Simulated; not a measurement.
# TiSb2: the spin part of the Knight shift

Wanted: spin susceptibility and spin part of the Knight shift of TiSb2, from the response to a Zeeman field.

Main program and level: unnamed code; DFT, PBE, plane-wave PAW, default files (PAW set soft_2), collinear spin, scalar-relativistic.

## 1. Starting point

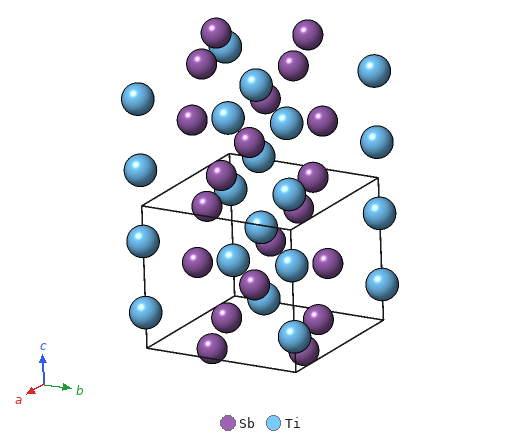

Start, viewed from a free direction; antimony purple, titanium blue. 1×1×2 cells are drawn. This picture shows the conventional cell, with its axes. Some periodic images of atoms are drawn too.

Structure file:

```cif
data_structure
_symmetry_space_group_name_H-M 'P 1'
_symmetry_Int_Tables_number 1
_cell_length_a 5.5353
_cell_length_b 5.5353
_cell_length_c 5.5353
_cell_angle_alpha 106.033
_cell_angle_beta 106.033
_cell_angle_gamma 116.592
_cell_volume 129.03
loop_
_atom_site_label
_atom_site_type_symbol
_atom_site_fract_x
_atom_site_fract_y
_atom_site_fract_z
_atom_site_occupancy
Sb1 Sb 0.84844 0.65156 0.50000 1
Sb2 Sb 0.34844 0.84844 0.19688 1
Sb3 Sb 0.15156 0.34844 0.50000 1
Sb4 Sb 0.65156 0.15156 0.80312 1
Ti5 Ti 0.75000 0.75000 0.00000 1
Ti6 Ti 0.25000 0.25000 0.00000 1
```

The cell is an entry of the Crystallography Open Database; it need not be the form that is stable at ambient conditions.

## 2. Applying a field to the spins

A field acting on the spins alone polarises the electrons at the Fermi level, and through exchange the cores. The spin density that this leaves at a nucleus gives the contact field (2μ₀/3) μB ρ_s, and its ratio to B is the isotropic contact shift K; the spin-dipolar anisotropy is not included. The field, 300 T, is far above laboratory fields so that the moment stands clear of numerical noise; it splits the spins by 35 meV, against a smearing of 70 meV. The net moment comes from states near the Fermi level, so the mesh must be dense.

File input.yaml:

```yaml
crystal:
  lattice:
    - [-3.33, 3.33, 2.909]
    - [3.33, -3.33, 2.909]
    - [3.33, 3.33, -2.909]
  atoms:
    - { symbol: Sb, position: [0.84844, 0.65156, 0.5] }
    - { symbol: Sb, position: [0.34844, 0.84844, 0.19688] }
    - { symbol: Sb, position: [0.15156, 0.34844, 0.5] }
    - { symbol: Sb, position: [0.65156, 0.15156, 0.80312] }
    - { symbol: Ti, position: [0.75, 0.75, 0.0] }
    - { symbol: Ti, position: [0.25, 0.25, 0.0] }
kpoints:
  mp_grid: { grid: [8, 8, 8] }
scf:
  lower_state_search: "off"
  occupations: { method: fermi_dirac, width: 0.07 }
  convergence: { dr2_threshold: 1.0e-10 }
hamiltonian:
  xc: pbe
output:
  efg:
    contact_densities: true
    quadrupole_moments_barn: { Sb: -0.543, Ti: 0.302 }
  forces: false
  dos: { de: 0.02 }
  write_density: true
  write_potential: true
  elf: true
  volumetric_format: npy
magnetization:
  spin_polarized: true
  magnetic_field: 300
```

Command:

```
$ dft run input.yaml --threads 4 --pin off --max-ram 8192MiB --backend cpu --events-out ev --progress --plain --runs-dir out
```

Numbers of over 12 decimals in the logs are rounded to 6 here.

What it wrote:

```text
[a pick of lines, long numbers rounded; other set-up, energy and force rows are left out]
Functional definition: PBE
Basis set: ecut = 420 eV, 2513 PW (Γ)
Symmetry: 16 space group operations
k-points: 59 of 512
SCF iter   1: F=—  HF=-30945.551644 eV  |F-HF|=—  |Δ(HF+E_count)|=         —  Δρ=6.29e-2 (↑6.29e-2 ↓6.14e-2)  dr2=5.24e1  dr2_m=8.22e-4  M=0.073 μB ∫|m|=0.073 μB  β_m=1.00  ethr=3.10e-3  ⟨swp⟩=7.4  Hψ=26103  notcnv=0
preconditioner: auto → Kerker (q_TF=auto, 2.540 Å⁻¹)  [metal: Δε(μ)=0.009 eV  Ē_g=18.767 eV  σ=0.070 eV  W_gap=0.03  n_scr=42 (ndim 8)  ℏωp=27.0 eV  f_vac=0.000  D(μ)=4.21/eV (n_scr^D=34)]
SCF iter   2: F=—  HF=-30940.786121 eV  |F-HF|=—  |Δ(HF+E_count)|=    4.77e0  Δρ=1.79e-2 (↑1.79e-2 ↓1.78e-2)  dr2=4.11e0  dr2_m=9.15e-5  M=0.045 μB ∫|m|=0.045 μB  β_m=0.30  ethr=3.10e-3  ⟨swp⟩=3.4  Hψ=13819  notcnv=0  defer=16
SCF iter   3: F=—  HF=-30940.252208 eV  |F-HF|=—  |Δ(HF+E_count)|=   5.34e-1  Δρ=1.33e-2 (↑1.33e-2 ↓1.32e-2)  dr2=2.27e0  dr2_m=7.31e-5  M=0.040 μB ∫|m|=0.041 μB  β_m=0.30  ethr=3.10e-3  ⟨swp⟩=2.1  Hψ=7832  notcnv=0  defer=11
SCF iter   4: F=—  HF=-30934.172050 eV  |F-HF|=—  |Δ(HF+E_count)|=    6.08e0  Δρ=6.15e-2 (↑6.15e-2 ↓4.40e-2)  dr2=1.02e0  dr2_m=3.19e0  M=6.527 μB ∫|m|=6.527 μB  ethr=2.71e-3  ⟨swp⟩=3.1  Hψ=13201  notcnv=0  defer=11
SCF iter   5: F=—  HF=-30938.527201 eV  |F-HF|=—  |Δ(HF+E_count)|=         —  Δρ=3.03e-2 (↑3.00e-2 ↓3.03e-2)  dr2=1.07e-1  dr2_m=1.04e0  M=1.914 μB ∫|m|=2.153 μB  β_m=0.30  ethr=1.22e-3  ⟨swp⟩=2.4  Hψ=8688  notcnv=0  defer=160
SCF iter   6: F=—  HF=-30938.874509 eV  |F-HF|=—  |Δ(HF+E_count)|=   3.47e-1  Δρ=2.59e-2 (↑2.59e-2 ↓2.47e-2)  dr2=5.98e-2  dr2_m=7.42e-1  M=1.468 μB ∫|m|=1.747 μB  β_m=0.30  ethr=1.28e-4  ⟨swp⟩=2.2  Hψ=7945  notcnv=0  defer=161
SCF iter   7: F=—  HF=-30939.106524 eV  |F-HF|=—  |Δ(HF+E_count)|=   2.32e-1  Δρ=2.13e-2 (↑2.06e-2 ↓2.13e-2)  dr2=1.04e-2  dr2_m=5.18e-1  M=1.119 μB ∫|m|=1.435 μB  β_m=0.30  ethr=7.12e-5  ⟨swp⟩=2.7  Hψ=10246  notcnv=0  defer=161
SCF iter   8: F=—  HF=-30939.275220 eV  |F-HF|=—  |Δ(HF+E_count)|=   1.69e-1  Δρ=1.78e-2 (↑1.77e-2 ↓1.78e-2)  dr2=9.06e-3  dr2_m=3.72e-1  M=0.834 μB ∫|m|=1.178 μB  β_m=0.30  ethr=1.24e-5  ⟨swp⟩=2.0  Hψ=7572  notcnv=0  defer=155
SCF iter   9: F=—  HF=-30939.394415 eV  |F-HF|=—  |Δ(HF+E_count)|=   1.19e-1  Δρ=1.55e-2 (↑1.55e-2 ↓1.41e-2)  dr2=1.23e-2  dr2_m=2.57e-1  M=0.630 μB ∫|m|=0.986 μB  β_m=0.30  ethr=1.08e-5  ⟨swp⟩=2.0  Hψ=11681  notcnv=0  defer=147
SCF iter  10: F=—  HF=-30939.469568 eV  |F-HF|=—  |Δ(HF+E_count)|=   7.52e-2  Δρ=1.27e-2 (↑1.22e-2 ↓1.27e-2)  dr2=3.64e-3  dr2_m=1.83e-1  M=0.456 μB ∫|m|=0.808 μB  β_m=0.30  ethr=1.08e-5  ⟨swp⟩=2.1  Hψ=11129  notcnv=0  defer=137
[...]
SCF iter  12: F=—  HF=-30939.624677 eV  |F-HF|=—  |Δ(HF+E_count)|=   1.01e-1  Δρ=2.99e-3 (↑2.11e-3 ↓2.99e-3)  dr2=2.39e-3  dr2_m=7.64e-3  M=0.088 μB ∫|m|=0.229 μB  β_m=0.62  ethr=2.95e-6  ⟨swp⟩=3.0  Hψ=13083  notcnv=0  defer=108
SCF iter  13: F=—  HF=-30939.631324 eV  |F-HF|=—  |Δ(HF+E_count)|=   6.65e-3  Δρ=7.42e-4 (↑7.42e-4 ↓7.14e-4)  dr2=7.29e-4  dr2_m=5.15e-4  M=0.026 μB ∫|m|=0.066 μB  β_m=0.70  ethr=2.84e-6  ⟨swp⟩=2.1  Hψ=12011  notcnv=0  defer=43
SCF iter  14: F=—  HF=-30939.632329 eV  |F-HF|=—  |Δ(HF+E_count)|=         —  Δρ=2.39e-4 (↑2.39e-4 ↓1.79e-4)  dr2=2.11e-5  dr2_m=5.02e-5  M=0.025 μB ∫|m|=0.025 μB  β_m=0.70  ethr=8.68e-7  ⟨swp⟩=8.5  Hψ=18396  notcnv=0  defer=2
SCF iter  15: F=—  HF=-30939.632357 eV  |F-HF|=—  |Δ(HF+E_count)|=   2.84e-5  Δρ=1.38e-4 (↑7.87e-5 ↓1.38e-4)  dr2=9.82e-6  dr2_m=1.31e-5  M=0.027 μB ∫|m|=0.027 μB  β_m=0.85  ethr=2.52e-8  ⟨swp⟩=2.0  Hψ=11816  notcnv=0
SCF iter  16: F=—  HF=-30939.632367 eV  |F-HF|=—  |Δ(HF+E_count)|=   9.59e-6  Δρ=9.14e-5 (↑9.14e-5 ↓2.01e-5)  dr2=1.91e-5  dr2_m=2.70e-6  M=0.029 μB ∫|m|=0.029 μB  β_m=0.90  ethr=1.17e-8  ⟨swp⟩=2.0  Hψ=11115  notcnv=0
[...]
SCF iter  21: F=-30939.632368 eV  HF=-30939.632368 eV  |F-HF|=7.28e-12  |Δ(HF+E_count)|=  7.28e-12  Δρ=2.11e-8 (↑2.11e-8 ↓1.47e-8)  dr2=1.39e-12  dr2_m=1.40e-13  M=0.030 μB ∫|m|=0.030 μB  ethr=1.00e-12  ⟨swp⟩=1.0  Hψ=12501  notcnv=0
SCF converged after 21 iterations
Magnetization: 0.0299 μB (42.0150 up, 41.9850 down)
Absolute magnetization: 0.0304 μB (∫|ρ↑−ρ↓|, with the PAW one-centre terms)
Per-site moments (μB) at R_I (Å): [(0.000766135, 1.177681), (0.000766135, 1.177681), (0.000766135, 1.177681), (0.000766135, 1.177681), (0.00973922, 1.199962), (0.00973922, 1.199962)]
Free energy (F): -30939.632368 eV
Fermi energy:    13.645189 eV
--- PAW observables at the nuclei: V_zz in 10²¹ V/m², potentials from the cell's mean, atoms counted from 1 ---
  atom   1  Sb V_zz =   -18.228773   η = 0.3384   by run symmetry: allowed   C_q = +239.3380 MHz
            electrostatic potential = -8413.661301 V   contact ρ = 1350082.069900 e/Å³   contact ρ_s (e/Å³): all electrons -0.004778, valence -0.004102
  atom   2  Sb V_zz =   -18.228773   η = 0.3384   by run symmetry: allowed   C_q = +239.3380 MHz
            electrostatic potential = -8413.661301 V   contact ρ = 1350082.069900 e/Å³   contact ρ_s (e/Å³): all electrons -0.004778, valence -0.004102
  atom   3  Sb V_zz =   -18.228773   η = 0.3384   by run symmetry: allowed   C_q = +239.3380 MHz
            electrostatic potential = -8413.661301 V   contact ρ = 1350082.069900 e/Å³   contact ρ_s (e/Å³): all electrons -0.004778, valence -0.004102
  atom   4  Sb V_zz =   -18.228773   η = 0.3384   by run symmetry: allowed   C_q = +239.3380 MHz
            electrostatic potential = -8413.661301 V   contact ρ = 1350082.069900 e/Å³   contact ρ_s (e/Å³): all electrons -0.004778, valence -0.004102
  atom   5  Ti V_zz =    -2.376306   η = 0.0000   by run symmetry: allowed   C_q = -17.3526 MHz
            electrostatic potential = -2533.099234 V   contact ρ = 56780.570399 e/Å³   contact ρ_s (e/Å³): all electrons -0.002334, valence +0.014466
  atom   6  Ti V_zz =    -2.376306   η = 0.0000   by run symmetry: allowed   C_q = -17.3526 MHz
            electrostatic potential = -2533.099234 V   contact ρ = 56780.570399 e/Å³   contact ρ_s (e/Å³): all electrons -0.002334, valence +0.014466
--- Band table (eV; the first three rows and the last of 118) ---
  k-point 0 ↑: bands = ["-43.3566", "-43.3155", "-19.7580", "-19.6845", "-19.6845", "-19.6419", "-19.6419", "-19.3964", "-15.4830", "-15.4770", "-15.4283", "-15.3832", "-15.3816", "-15.3816", "-15.3782", "-15.3782", "-15.3580", "-15.3327", "-15.3273", "-15.3273", "-15.3236", "-15.3236", "-15.3228", "-15.3191", "-15.3134", "-15.2951", "-15.2740", "-15.2740", "0.9109", "4.8961", "5.8589", "5.8589", "8.8772", "9.6192", "9.6192", "9.9759", "10.1045", "10.7024", "10.7024", "11.1678", "12.0534", "12.7916", "14.0379", "14.4628", "15.1150", "15.1150", "15.4007", "15.4007", "15.5410", "16.0881", "17.3948"]
  k-point 1 ↑: bands = ["-43.3566", "-43.3155", "-19.7582", "-19.6850", "-19.6843", "-19.6422", "-19.6417", "-19.3966", "-15.4838", "-15.4778", "-15.4308", "-15.3903", "-15.3807", "-15.3804", "-15.3786", "-15.3692", "-15.3562", "-15.3344", "-15.3282", "-15.3267", "-15.3260", "-15.3218", "-15.3201", "-15.3187", "-15.3128", "-15.2977", "-15.2742", "-15.2726", "1.0113", "4.7845", "5.5643", "5.8729", "9.0384", "9.2622", "9.6617", "9.7260", "10.5098", "10.9207", "11.1522", "11.2028", "11.9479", "12.6954", "14.2721", "14.6112", "14.9735", "15.2401", "15.3040", "15.4055", "15.6154", "16.0667", "17.0815"]
  k-point 2 ↑: bands = ["-43.3566", "-43.3155", "-19.7587", "-19.6862", "-19.6838", "-19.6431", "-19.6414", "-19.3969", "-15.4864", "-15.4786", "-15.4367", "-15.3954", "-15.3794", "-15.3790", "-15.3789", "-15.3598", "-15.3516", "-15.3379", "-15.3306", "-15.3277", "-15.3249", "-15.3199", "-15.3168", "-15.3150", "-15.3116", "-15.3032", "-15.2747", "-15.2708", "1.3026", "4.4497", "4.9392", "5.9072", "9.1424", "9.2975", "9.7791", "9.8483", "10.1412", "11.1190", "11.6883", "11.8777", "11.9670", "12.4908", "14.3499", "14.7037", "15.0807", "15.3648", "15.4878", "15.4906", "15.8019", "16.1585", "16.6783"]
  k-point 58 ↓: bands = ["-43.3131", "-43.2721", "-19.7178", "-19.6431", "-19.6431", "-19.5998", "-19.5998", "-19.3552", "-15.4579", "-15.4516", "-15.4165", "-15.3908", "-15.3360", "-15.3360", "-15.3209", "-15.3209", "-15.3043", "-15.3043", "-15.3029", "-15.2897", "-15.2878", "-15.2878", "-15.2715", "-15.2711", "-15.2706", "-15.2661", "-15.2426", "-15.2426", "3.2093", "4.0516", "4.0516", "4.0873", "7.5714", "7.9508", "10.4819", "10.4819", "11.2223", "11.7383", "12.8857", "13.1907", "13.2750", "14.2494", "14.2494", "14.3307", "14.4659", "15.6186", "15.6186", "15.9726", "15.9726", "16.2458", "17.1524"]
```

Wall time 32 s (4 threads of Arm Neoverse V1, shared host); peak memory 0.91 GiB; 1.8 min of CPU time.

The moment is 0.0299 μB a cell, a spin susceptibility of 9.29 × 10⁻⁶ emu per mole of atoms. With 7.769 T for 1 e/Å³:

| site | nucleus | contact shift (ppm) | from valence states | rest (mostly cores) |
| --- | --- | --- | --- | --- |
| Sb | 121Sb | -124 | -106 | -17 |
| Ti | 47Ti | -60 | 375 | -435 |

The split depends on the files: semicore shells that they treat as valence count in the first part.

## 3. Is the response linear?

The shift is a ratio that holds only while the moment grows in step with the field, so the field is doubled.

input.yaml: that of step 2 with these lines changed.

```diff
@@ -25,9 +25,4 @@
   forces: false
-  dos: { de: 0.02 }
-  write_density: true
-  write_potential: true
-  elf: true
-  volumetric_format: npy
 magnetization:
   spin_polarized: true
-  magnetic_field: 300
+  magnetic_field: 600
```

What it wrote:

```text
[a pick of lines, long numbers rounded; other set-up, energy and force rows are left out]
[...]
Basis set: ecut = 420 eV, 2513 PW (Γ)
[... 1 set-up line as in the run before ...]
k-points: 59 of 512
[...]
SCF converged after 21 iterations
Magnetization: 0.0598 μB (42.0299 up, 41.9701 down)
Absolute magnetization: 0.0606 μB (∫|ρ↑−ρ↓|, with the PAW one-centre terms)
Per-site moments (μB) at R_I (Å): [(0.0015312, 1.177681), (0.0015312, 1.177681), (0.0015312, 1.177681), (0.0015312, 1.177681), (0.019426, 1.199962), (0.019426, 1.199962)]
Free energy (F): -30939.633147 eV
Fermi energy:    13.642360 eV
[...]
atom   1  Sb V_zz =   -18.229895   η = 0.3386   by run symmetry: allowed   C_q = +239.3527 MHz
[...]
atom   2  Sb V_zz =   -18.229895   η = 0.3386   by run symmetry: allowed   C_q = +239.3527 MHz
[...]
atom   3  Sb V_zz =   -18.229895   η = 0.3386   by run symmetry: allowed   C_q = +239.3527 MHz
[...]
atom   4  Sb V_zz =   -18.229895   η = 0.3386   by run symmetry: allowed   C_q = +239.3527 MHz
[...]
atom   5  Ti V_zz =    -2.376473   η = 0.0000   by run symmetry: allowed   C_q = -17.3538 MHz
[...]
atom   6  Ti V_zz =    -2.376473   η = 0.0000   by run symmetry: allowed   C_q = -17.3538 MHz
[...]
```

Run time: 27 s. Hardware: 4 threads; peak memory 0.86 GiB.

The moment goes from 0.0299 to 0.0598 μB, a factor of 2.00, and the shift of Sb from -124 to -127 ppm. The response is linear on all sites, to 3 % of the larger of shift and valence part or 3 ppm; the largest move is -3 ppm, on Sb.

## 4. How settled the numbers are

Each row names what differs in the settings from the first run, the PAW files staying the same unless named (PBE, default files (PAW set soft_2), mesh 8×8×8, fermi dirac smearing of 0.07 eV, cutoff 420 eV, 300 T). Shifts in ppm; times on 4 threads of Arm Neoverse V1, shared host.

| run | time | χ_s (10⁻⁶ emu/mol) | Sb | Ti |
| --- | --- | --- | --- | --- |
| first run | 32 s | 9.29 | -124 | -60 |
| LDA | 26 s | 8.93 | 41 | -59 |
| mesh 6×6×6 | 14 s | 14.5 | -177 | -191 |
| volume × 1.040 | 30 s | 10.1 | -58 | -70 |

## 5. Summary of results

```yaml
121sb_contact_shift: -124 ppm
47ti_contact_shift: -60 ppm
spin_susceptibility: 9.29 × 10⁻⁶ emu per mole of atoms
```

In words: The spin part of the Knight shift is -124 ppm on Sb and -60 ppm on Ti in the first run. For its size, with shifts under 60 ppm counted as 60, Ti moves most with the settings. No row of the table has a finer mesh on this cell, so the value may still hold a sampling error; the coarser mesh 6×6×6 differs by -130 ppm on Ti. Another functional changes the shift of Ti by +1 ppm (LDA). Over the rows of this table on the first cell the shift spans -177 to 41 ppm on Sb and -191 to -59 ppm on Ti. On Sb the runs differ even in sign. On Ti the cores give a negative part that outweighs the valence part, as is usual where d states carry the induced moment. 1 further run of this session (failed, refused or on trial settings) is not shown. The orbital shift is left out; on d- and f-block metals such as Ti it can be large. Spin-orbit coupling is missing.

[Logs are printed without paths, hosts, clocks, repeated set-up lines and the standing remarks that a program may print on its own settings, such as how far it seeks lower states.]

[Hosts, paths, dates, database ids (printed as entryN), source tags and the programs' standing remarks are cut or masked in the printed files.]
